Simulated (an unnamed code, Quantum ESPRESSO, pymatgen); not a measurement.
# Ba2MnMoO6: relaxed cells against the measured structure

A determination of Ba2MnMoO6 (Zeitschrift fuer Naturforschung, Teil B. Anorganische Chemie, Organische Chemie 58 571 2003; from the Crystallography Open Database) has the symmetry Fm-3m by its coordinates and, in the standard setting, a = 8.1817 Å; the temperature isn't stated. Of 1 other database entry left by a screen for date, conditions and known doubts (one for each paper, copies merged, outliers from papers on other subjects dropped), 1 agrees within 0.3 % on the edges; its volume differs by -0.5 %. The runs start from another database entry of the same phase, one of these (a = 8.1680 Å). The calculations give a static lattice, without the thermal and zero-point expansion that the measured cell holds, so a cell somewhat smaller than measured can be the better one. The base settings aren't converged: a denser mesh moves the PBEsol volume by -0.4 %. How near does each level of theory come, and at what cost?

Calculated with the unnamed code; plane-wave DFT, scalar-relativistic, without spin-orbit coupling; levels PBEsol, LDA, PBEsol+U, r2SCAN, r2SCAN+rVV10 and PBEsol-D3(BJ), program as each step says.

## 1. The starting structure

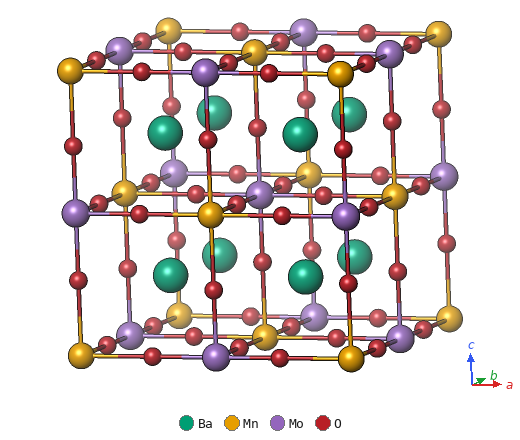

The starting structure, seen slightly off an axis (barium teal, manganese orange, molybdenum purple, oxygen red). This picture shows the conventional cell, with its axes. Some periodic images of atoms are drawn too.

## 2. PBEsol, the base run

PBEsol is the base level; it sets the cell against which the other runs are read. The cutoff is 420 eV.

input.yaml reads:

```yaml
crystal:
  lattice:
    - [0.0, 4.084, 4.084]
    - [4.084, 0.0, 4.084]
    - [4.084, 4.084, 0.0]
  atoms:
    - { symbol: Ba, position: [0.25, 0.25, 0.25] }
    - { symbol: Ba, position: [0.75, 0.75, 0.75] }
    - { symbol: Mn, position: [0.0, 0.0, 0.0], spin: 4.0 }
    - { symbol: Mo, position: [0.5, 0.5, 0.5], spin: 1.0 }
    - { symbol: O, position: [0.7357, 0.2643, 0.2643] }
    - { symbol: O, position: [0.2643, 0.7357, 0.2643] }
    - { symbol: O, position: [0.2643, 0.7357, 0.7357] }
    - { symbol: O, position: [0.7357, 0.2643, 0.7357] }
    - { symbol: O, position: [0.2643, 0.2643, 0.7357] }
    - { symbol: O, position: [0.7357, 0.7357, 0.2643] }
magnetization:
  spin_polarized: true
kpoints:
  mp_grid: { grid: [6, 6, 6] }
scf:
  occupations: { method: fermi_dirac, width: 0.05 }
hamiltonian:
  xc: pbesol
  pseudopotentials: { kind: paw, paw: { folder: soft_1 }, xc_functional: pbe }
relax:
  f_tol: 0.01
  max_steps: 60
  cell: { stress_tol: 0.02 }
output:
  forces: true
  stress: true
  write_density: true
  write_potential: true
  elf: true
  volumetric_format: npy
```

Started as:

```
$ dft run input.yaml --threads 4 --pin off --max-ram 16384MiB --backend cpu --events-out ev --progress --plain --runs-dir out
```

Numbers of over 12 decimals in the logs are rounded to 6 here.

The program printed:

```text
Engine: dft, aarch64-unknown-linux-gnu
Pseudopotentials: kind: paw
Pseudopotential: Ba, paw, valence charge 10, recommended cutoff 420 eV (normal), soft_1/Ba.paw
Pseudopotential: Mn, paw, valence charge 15, recommended cutoff 420 eV (normal), soft_1/Mn.paw
Pseudopotential: Mo, paw, valence charge 14, recommended cutoff 420 eV (normal), soft_1/Mo.paw
Pseudopotential: O, paw, valence charge 6, recommended cutoff 420 eV (normal), soft_1/O.paw
Functional definition: PBEsol
  exchange = pbesol_x
  correlation = pbesol_c
Crystal: 10 atoms, lattice volume = 136.235 Å³
Basis set: ecut = 420 eV, 2685 PW (Γ), exchange–correlation on 80×80×80 points (8 copies of the dense FFT grid, shifted against one another)
Bands: 55, of which v1, the nominal top of the filled ones, is band 43 counted from 1 (42 counted from 0)
Symmetry: 48 space group operations
Space group: Fm-3m (ITA 225), of the structure as read, at distance tolerance 5.1e-5 Å
Magnetic group: BNS 225.116 (UNI 1618), of the structure as read, at distance tolerance 5.1e-5 Å
k-points: 16 of 216
Non-local potential: Ba, projectors of the file, l = 0: 3, l = 1: 2, l = 2: 2, l = 3: 2
Non-local potential: Mn, projectors of the file, l = 0: 3, l = 1: 2, l = 2: 3, l = 3: 1
Non-local potential: Mo, projectors of the file, l = 0: 3, l = 1: 2, l = 2: 2, l = 3: 1
Non-local potential: O, projectors of the file, l = 0: 2, l = 1: 2, l = 2: 1
PAW form: soft (Blöchl's): semilocal exchange-correlation on the pseudo side does not see the compensation charge
PAW frozen core: Ba, regenerated for the run's functional, and the local potential with it (the file was generated under x = pbe(κ = 0.804, μ = 0.219515), c = pbe(β = 0.066725))
PAW frozen core: Mn, regenerated for the run's functional, and the local potential with it (the file was generated under x = pbe(κ = 0.804, μ = 0.219515), c = pbe(β = 0.066725))
PAW frozen core: Mo, regenerated for the run's functional, and the local potential with it (the file was generated under x = pbe(κ = 0.804, μ = 0.219515), c = pbe(β = 0.066725))
PAW frozen core: O, regenerated for the run's functional, and the local potential with it (the file was generated under x = pbe(κ = 0.804, μ = 0.219515), c = pbe(β = 0.066725))
PAW one-centre angular grid: Ba, 194 points (default); XC on 64 Gauss nodes
PAW one-centre angular grid: Mn, 590 points (default); XC on 64 Gauss nodes
PAW one-centre angular grid: Mo, 590 points (default); XC on 64 Gauss nodes
PAW one-centre angular grid: O, 110 points (default); XC on 64 Gauss nodes
Initial density: superposition of atomic densities (chi_scale 0.1, normalization cell, long waves kept (reshape's long-wave potential 0.01 eV rms))
Starting moments: Σ|m| = 5 μB on 2 of 10 sites
Initial wavefunctions: pseudopotential atomic-orbital guess
Functional: x = pbesol(κ = 0.804, μ = 0.123457), c = pbesol(β = 0.046)
SCF iter   1: F=—  HF=-23868.796443 eV  |F-HF|=—  |Δ(HF+E_count)|=         —  Δρ=8.40e-2 (↑8.40e-2 ↓4.39e-2)  dr2=3.83e1  dr2_m=8.86e-1  M=4.836 μB ∫|m|=4.840 μB  β_m=0.30  ethr=3.10e-3  ⟨swp⟩=11.3  Hψ=8653  notcnv=0  defer=2
Mixer restart at iter 1: flushing history
preconditioner: auto → Kerker (q_TF=auto, 2.522 Å⁻¹)  [metal: Δε(μ)=0.015 eV  Ē_g=11.463 eV  σ=0.050 eV  W_gap=0.07  n_scr=26 (ndim 8)  ℏωp=25.6 eV  f_vac=0.000  D(μ)=1.66/eV (n_scr^D=8)]
spin=Collinear: Kerker preconditioning applied to the charge; magnetization (m = ρ↑ − ρ↓) channel mixes plain (no charge-response kernel on spin).
SCF iter   2: F=—  HF=-23868.467930 eV  |F-HF|=—  |Δ(HF+E_count)|=   3.29e-1  Δρ=5.12e-2 (↑5.12e-2 ↓2.80e-2)  dr2=1.77e1  dr2_m=4.36e-1  M=4.912 μB ∫|m|=4.925 μB  β_m=0.52  ethr=3.10e-3  ⟨swp⟩=3.4  Hψ=3896  notcnv=0  defer=138
SCF iter   3: F=—  HF=-23865.782212 eV  |F-HF|=—  |Δ(HF+E_count)|=    2.69e0  Δρ=1.45e-2 (↑1.45e-2 ↓1.03e-2)  dr2=1.71e0  dr2_m=2.72e-2  M=4.971 μB ∫|m|=4.992 μB  β_m=0.55  ethr=3.10e-3  ⟨swp⟩=4.7  Hψ=4591  notcnv=0  defer=132
SCF iter   4: F=—  HF=-23865.435404 eV  |F-HF|=—  |Δ(HF+E_count)|=   3.47e-1  Δρ=1.04e-2 (↑1.04e-2 ↓6.78e-3)  dr2=3.36e-1  dr2_m=2.11e-2  M=4.810 μB ∫|m|=4.846 μB  β_m=0.78  ethr=2.01e-3  ⟨swp⟩=4.9  Hψ=3596  notcnv=0  defer=123
SCF iter   5: F=—  HF=-23865.791765 eV  |F-HF|=—  |Δ(HF+E_count)|=   3.56e-1  Δρ=3.63e-3 (↑3.01e-3 ↓3.63e-3)  dr2=5.28e-2  dr2_m=4.63e-3  M=4.706 μB ∫|m|=4.742 μB  β_m=0.77  ethr=3.96e-4  ⟨swp⟩=5.0  Hψ=3960  notcnv=0  defer=119
SCF iter   6: F=—  HF=-23865.790678 eV  |F-HF|=—  |Δ(HF+E_count)|=         —  Δρ=1.84e-3 (↑1.27e-3 ↓1.84e-3)  dr2=1.52e-2  dr2_m=1.41e-3  M=4.683 μB ∫|m|=4.726 μB  β_m=0.77  ethr=6.22e-5  ⟨swp⟩=2.1  Hψ=2812  notcnv=0  defer=117
Mixer restart at iter 6: flushing history
SCF iter   7: F=—  HF=-23865.789397 eV  |F-HF|=—  |Δ(HF+E_count)|=   1.28e-3  Δρ=1.88e-3 (↑1.88e-3 ↓8.25e-4)  dr2=4.59e-3  dr2_m=1.48e-3  M=4.719 μB ∫|m|=4.755 μB  β_m=0.89  ethr=1.79e-5  ⟨swp⟩=2.5  Hψ=2582  notcnv=0  defer=117
SCF iter   8: F=—  HF=-23865.789075 eV  |F-HF|=—  |Δ(HF+E_count)|=   3.22e-4  Δρ=8.47e-4 (↑8.47e-4 ↓3.91e-4)  dr2=2.18e-3  dr2_m=2.34e-4  M=4.699 μB ∫|m|=4.740 μB  β_m=0.80  ethr=5.40e-6  ⟨swp⟩=2.5  Hψ=3326  notcnv=0  defer=117
[...]
relax step   5: F+E_penalty+E_count = -23865.99393522 eV  Δ(F+E_penalty+E_count) = -6.130e-3 eV  max|allowed force component| = 3.618e-2 eV/Å  Δτ_max = 0.0165 Å  P = -0.309 GPa  Ω = 127.346 Å³  energy of the carried Pulay correction = +2.286e-2 eV  (12 SCF iters, dr2 threshold 1.00e-6 eV, accepted)
relax step   6: F+E_penalty+E_count = -23865.99476262 eV  Δ(F+E_penalty+E_count) = -8.274e-4 eV  max|allowed force component| = 1.680e-2 eV/Å  Δτ_max = 0.0018 Å  P = +0.148 GPa  Ω = 127.117 Å³  energy of the carried Pulay correction = +2.347e-2 eV  (10 SCF iters, dr2 threshold 2.38e-7 eV, accepted)
relax step   7: F+E_penalty+E_count = -23865.99462203 eV  Δ(F+E_penalty+E_count) = +1.406e-4 eV  max|allowed force component| = 1.890e-5 eV/Å  Δτ_max = 0.0005 Å  P = -0.001 GPa  Ω = 127.193 Å³  energy of the carried Pulay correction = +2.326e-2 eV  (8 SCF iters, dr2 threshold 5.44e-8 eV, accepted)
relax step   8: F+E_penalty+E_count = -23865.97670672 eV  Δ(F+E_penalty+E_count) = +1.792e-2 eV  max|allowed force component| = 1.327e-3 eV/Å  Δτ_max = 0.0000 Å  P = -0.191 GPa  Ω = 127.193 Å³  stress off target by 1.91e-1 GPa  SCF on the basis re-selected at this cell (its energy is not comparable with the rows above)  (14 SCF iters)
relax step   9: F+E_penalty+E_count = -23865.97750112 eV  Δ(F+E_penalty+E_count) = -7.944e-4 eV  max|allowed force component| = 5.275e-4 eV/Å  Δτ_max = 0.0012 Å  P = +0.001 GPa  Ω = 126.966 Å³  energy of the carried Pulay correction = +6.654e-4 eV  (9 SCF iters, dr2 threshold 9.13e-8 eV, accepted)
relax step  10: F+E_penalty+E_count = -23865.97684833 eV  Δ(F+E_penalty+E_count) = +6.528e-4 eV  max|allowed force component| = 5.884e-4 eV/Å  Δτ_max = 0.0000 Å  P = -0.004 GPa  Ω = 126.966 Å³  stress off target by 4.04e-3 GPa  SCF on the basis re-selected at this cell (its energy is not comparable with the rows above)  (10 SCF iters)
basis re-selected at this cell: Δ(F+E_penalty+E_count) = +6.528e-4 eV, ΔP = -0.005 GPa vs the last step (what re-selecting the basis moved, of the pressure what is left beyond the Pulay correction that the steps carried, after the strain that the cell walked since its last selection, with what the two solves' SCF thresholds leave and, on support functions, any second-order correction that the steps lacked; it is no m [...]
SCF converged after 10 iterations
Magnetization: 3.2779 μB (44.1389 up, 40.8611 down)
Absolute magnetization: 4.1175 μB (∫|ρ↑−ρ↓|, with the PAW one-centre terms)
Spin contamination: 0.4229 ħ² per cell (⟨S²⟩ above its minimum at these occupations)
Per-site moments (μB) at R_I (Å): [(-0.00349034, 1.163681), (-0.00349034, 1.163681), (3.095023, 0.838488), (-0.197150, 0.807056), (0.022954, 0.807056), (0.022954, 0.807056), (0.022954, 0.807056), (0.022954, 0.807056), (0.022954, 0.807056), (0.022954, 0.807056)]
Free energy (F): -23865.976848 eV
Harris-Foulkes:  -23865.976848 eV  (|F-HF|=0.00e0)
Internal energy: -23865.951583 eV  (E = F + TS)
E sigma→0 (E₀):  -23865.964215 eV
Entropy (-TS):   -0.025266 eV (-2.527 meV/atom)
Fermi energy:    13.226518 eV
--- Per-component energies (eV) ---
  E_band       = -334.336839
  E_kinetic    = 2067.805613
  E_local      = -6130.307778  (includes V_loc(G=0)·N_el)
  E_nonlocal   = 1111.801523
  E_hartree    = 2313.847179
  E_xc         = -1103.961824
  E_vxc        = -1163.259575  (∫ρ·V_xc dr)
  E_paw        = -15610.105784  (= ΣΔE_a)
  E_vpaw       = -848.075749  (= ΣTr[D̂ρ^β])
  E_aug_tail   = 0.004672  (compensation charges beyond the density's cutoff)
  E_ewald      = -6515.928737
  E_core_change = 0.893553  (= ΣΔE_core)
  E_smearing   = -0.025266  (= −TS)
  E_closure    = 0.000000  (closes the sum)
  Σ components = -23865.976848   (vs F -23865.976848, Δ=0.00e0)
--- Forces (eV/Å), atoms counted from 1 ---
  atom   1  Ba    -0.00000000    -0.00000000    -0.00000000
  atom   2  Ba     0.00000000     0.00000000     0.00000000
  atom   3  Mn     0.00000000     0.00000000    -0.00000000
  atom   4  Mo     0.00000000    -0.00000000    -0.00000000
  atom   5  O      0.00058843    -0.00000000     0.00000000
  atom   6  O     -0.00000000     0.00058843    -0.00000000
  atom   7  O     -0.00058843     0.00000000     0.00000000
  atom   8  O      0.00000000    -0.00058843     0.00000000
  atom   9  O      0.00000000    -0.00000000     0.00058843
  atom  10  O      0.00000000     0.00000000    -0.00058843
  max |Σ_I F_I| component: 2.67e-17 eV/Å
--- Stress (GPa, compression-positive) ---
       -0.004045       0.000000      -0.000000
       -0.000000      -0.004045      -0.000000
       -0.000000      -0.000000      -0.004045
  P = ⅓ Tr σ = -0.0040 GPa (-0.040 kbar)
--- Band table (eV; the first three rows and the last of 32) ---
  k-point 0 ↑: bands = [... 39 lower, 10.5127, 10.7216, 10.7216, 10.7216, 12.3051, 12.3051, 14.0988, 14.0988, ... 8 higher]
  k-point 1 ↑: bands = [... 39 lower, 10.6365, 10.8512, 10.8822, 10.8822, 12.6962, 12.6962, 14.0395, 14.0601, ... 8 higher]
  k-point 2 ↑: bands = [... 39 lower, 10.4169, 11.1623, 11.2891, 11.2891, 13.3537, 13.3537, 13.9001, 13.9504, ... 8 higher]
  k-point 15 ↓: bands = [... 39 lower, 10.5653, 12.9537, 13.8062, 14.1329, 14.5697, 14.6234, 14.7354, 15.1662, ... 8 higher]
--- Relaxed structure (8 steps of the walk, 8 accepted, 2 SCFs on fresh bases) ---
  F+E_penalty+E_count = -23865.97684833 eV   max|allowed force component| = 5.884e-4 eV/Å   (the final SCF, on the basis selected at the relaxed cell)
  cell:  # Å, volume = 126.9657 Å³
    - [0, 3.989197, 3.989197]
    - [3.989197, 0, 3.989197]
    - [3.989197, 3.989197, 0]
  atoms:
    - { symbol: Ba, position: [0.25, 0.25, 0.25] }
    - { symbol: Ba, position: [0.75, 0.75, 0.75] }
    - { symbol: Mn, position: [1.766739828083017e-18, 4.420168014662988e-19, -1.018098758932889e-18] }
    - { symbol: Mo, position: [0.5, 0.5, 0.5] }
    - { symbol: O, position: [0.745225, 0.254775, 0.254775] }
    - { symbol: O, position: [0.254775, 0.745225, 0.254775] }
    - { symbol: O, position: [0.254775, 0.745225, 0.745225] }
    - { symbol: O, position: [0.745225, 0.254775, 0.745225] }
    - { symbol: O, position: [0.254775, 0.254775, 0.745225] }
    - { symbol: O, position: [0.745225, 0.745225, 0.254775] }
```

The job ended after 57 s (4 threads of Arm Neoverse V1, shared host; peak memory 0.68 GiB).

The PAW files were generated with PBE; the program regenerates their frozen core and local potential for this functional.

Relaxation path:

| step | energy less that of the first step (eV) | largest force component (eV/Å) | pressure (GPa) | volume (Å³) |
| --- | --- | --- | --- | --- |
| 1 | 0.0000 | 0.4402 | -2.64 | 136.23 |
| 2 | -0.0956 | 0.4760 | -0.18 | 132.29 |
| 3 | -0.1846 | 0.3343 | 0.78 | 128.17 |
| 4 | -0.1993 | 0.1610 | 0.43 | 125.66 |
| 5 | -0.2055 | 0.0362 | -0.31 | 127.35 |
| 6 | -0.2063 | 0.0168 | 0.15 | 127.12 |
| 7 | -0.2062 | 0.0000 | 0.00 | 127.19 |
| 8* | -0.1882 | 0.0013 | -0.19 | 127.19 |
| 9 | -0.1890 | 0.0005 | 0.00 | 126.97 |
| 10* | -0.1884 | 0.0006 | 0.00 | 126.97 |

Relaxation steps marked * repeat the geometry before them on a plane-wave basis chosen anew for their cell, so energy and pressure can jump there.

Forces are held to the 48 operations that the run works with; a distortion that breaks them can't arise in this run.

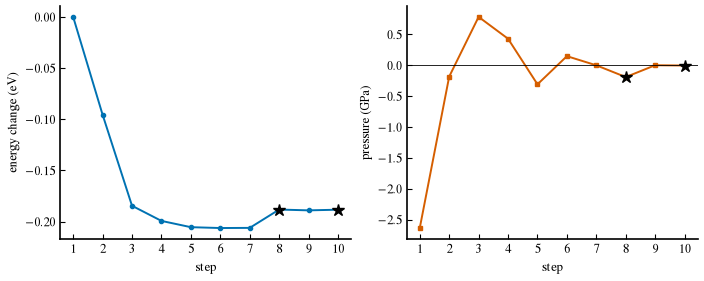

Energy and pressure along the relaxation. Stars mark steps on a basis chosen anew.

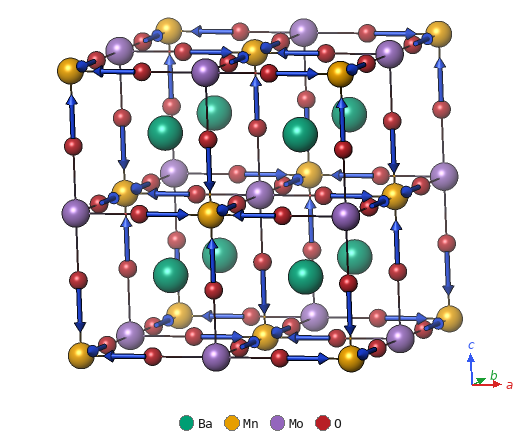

Displacements in the relaxation, exaggerated, measured against the changing cell; the longest in the cell stands for 0.08 Å. Some periodic images of atoms are drawn too.

| conventional cell, symmetrised | before | after | change |
| --- | --- | --- | --- |
| a (Å) | 8.168 | 7.978 | -2.3 % |
| b (Å) | 8.168 | 7.978 | -2.3 % |
| c (Å) | 8.168 | 7.978 | -2.3 % |
| volume (Å³/atom) | 13.62 | 12.70 | -6.8 % |

The atoms that moved most (Å, as changes of fractional coordinates times the final cell):

| atom | dx | dy | dz | length |
| --- | --- | --- | --- | --- |
| O6 | 0.000 | -0.076 | 0.000 | 0.076 |
| O9 | 0.000 | 0.000 | -0.076 | 0.076 |
| O10 | 0.000 | 0.000 | 0.076 | 0.076 |
| O5 | -0.076 | 0.000 | 0.000 | 0.076 |
| O8 | 0.000 | 0.076 | 0.000 | 0.076 |
| O7 | 0.076 | 0.000 | 0.000 | 0.076 |

The relaxed structure:

```xyz
10
Lattice="0.0000 3.9892 3.9892 3.9892 0.0000 3.9892 3.9892 3.9892 0.0000" Properties=species:S:1:pos:R:3 pbc="T T T"
Ba    1.9946    1.9946    1.9946
Ba    5.9838    5.9838    5.9838
Mn    0.0000    0.0000    0.0000
Mo    3.9892    3.9892    3.9892
O     2.0327    3.9892    3.9892
O     3.9892    2.0327    3.9892
O     5.9457    3.9892    3.9892
O     3.9892    5.9457    3.9892
O     3.9892    3.9892    2.0327
O     3.9892    3.9892    5.9457
```

Conventional cell: a = 7.9784 Å (-2.48 %); volume 12.697 Å³ an atom; total moment 3.28 μB a primitive cell.

PBEsol: volume error -7.3 %. Part of it may come from the ferromagnetic order that the start imposes.

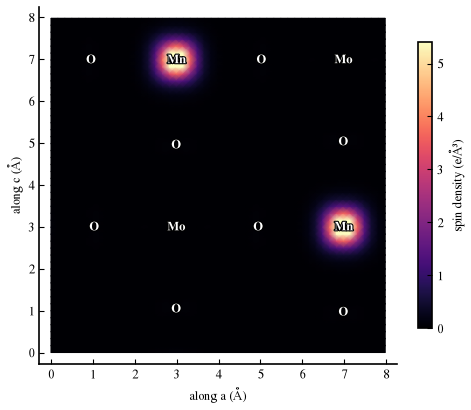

Spin density in the ac plane of the conventional cell at fractional y = 0.000, with atoms of Mn and Mo and O within 0.2 Å of it. The map starts off the cell's origin, so that atoms lie inside it.

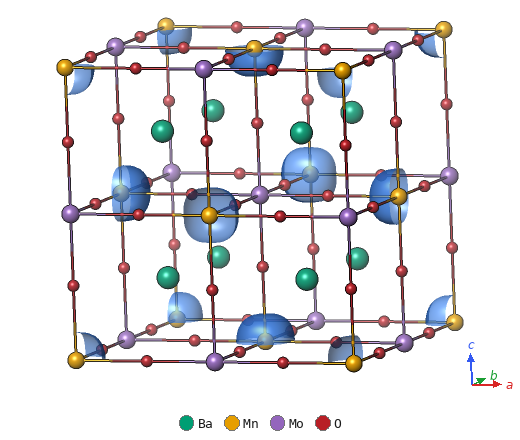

Surface of spin density = 0.31 e/Å³, which holds about 70 % of the integral of its size.

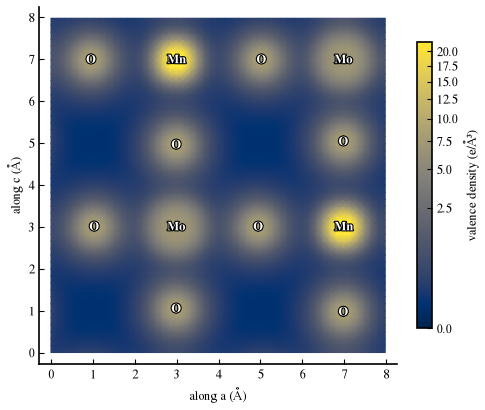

Valence density in the ac plane of the conventional cell at fractional y = 0.000, with atoms of Mn and Mo and O within 0.2 Å of it. It is the smooth field of the valence electrons, not physical close to the nuclei. The map starts off the cell's origin, so that atoms lie inside it. The colour scale is stretched toward low values.

## 3. LDA

The local density approximation comes next; it usually gives cells that are too small.

input.yaml: that of step 2 with these lines changed.

```diff
@@ -23,3 +23,3 @@
 hamiltonian:
-  xc: pbesol
+  xc: lda
   pseudopotentials: { kind: paw, paw: { folder: soft_1 }, xc_functional: pbe }
@@ -32,5 +32 @@
   stress: true
-  write_density: true
-  write_potential: true
-  elf: true
-  volumetric_format: npy
```

The program printed:

```text
[...]
Crystal: 10 atoms, lattice volume = 136.235 Å³
Basis set: ecut = 420 eV, 2685 PW (Γ)
Bands: 55, of which v1, the nominal top of the filled ones, is band 43 counted from 1 (42 counted from 0)
Symmetry: 48 space group operations
[...]
k-points: 16 of 216
[...]
Starting moments: Σ|m| = 5 μB on 2 of 10 sites
[...]
- { symbol: Mo, position: [0.5, 0.5, 0.5] }
    - { symbol: O, position: [0.751737, 0.248263, 0.248263] }
    - { symbol: O, position: [0.248263, 0.751737, 0.248263] }
    - { symbol: O, position: [0.248263, 0.751737, 0.751737] }
    - { symbol: O, position: [0.751737, 0.248263, 0.751737] }
    - { symbol: O, position: [0.248263, 0.248263, 0.751737] }
    - { symbol: O, position: [0.751737, 0.751737, 0.248263] }
[key lines of the parts left out:]
SCF converged after 10 iterations
Magnetization: 1.2239 μB (43.1119 up, 41.8881 down)
Free energy (F): -23584.922087 eV
Fermi energy:    14.338730 eV
P = ⅓ Tr σ = -0.0094 GPa (-0.094 kbar)
```

It took 64 s on 4 threads; peak memory 0.64 GiB.

Conventional cell: a = 7.7928 Å (-4.75 %); volume 11.831 Å³ an atom; total moment 1.22 μB a primitive cell.

LDA: volume error -13.6 %, against -7.3 % for PBEsol; the edges move by 2.33 % at most. The moment changes too, from 3.28 to 1.22 μB, and moment and volume are coupled.

(Part 1 of 2 ends here.)

[Logs are printed without paths, hosts, clocks, repeated set-up lines and the standing remarks that a program may print on its own settings, such as how far it seeks lower states.]

[Hosts, paths, dates, database ids (printed as entryN), source tags and the programs' standing remarks are cut or masked in the printed files.]

[Quantum ESPRESSO's closing line is left out.]

[This study's Quantum ESPRESSO runs used version 7.5.]
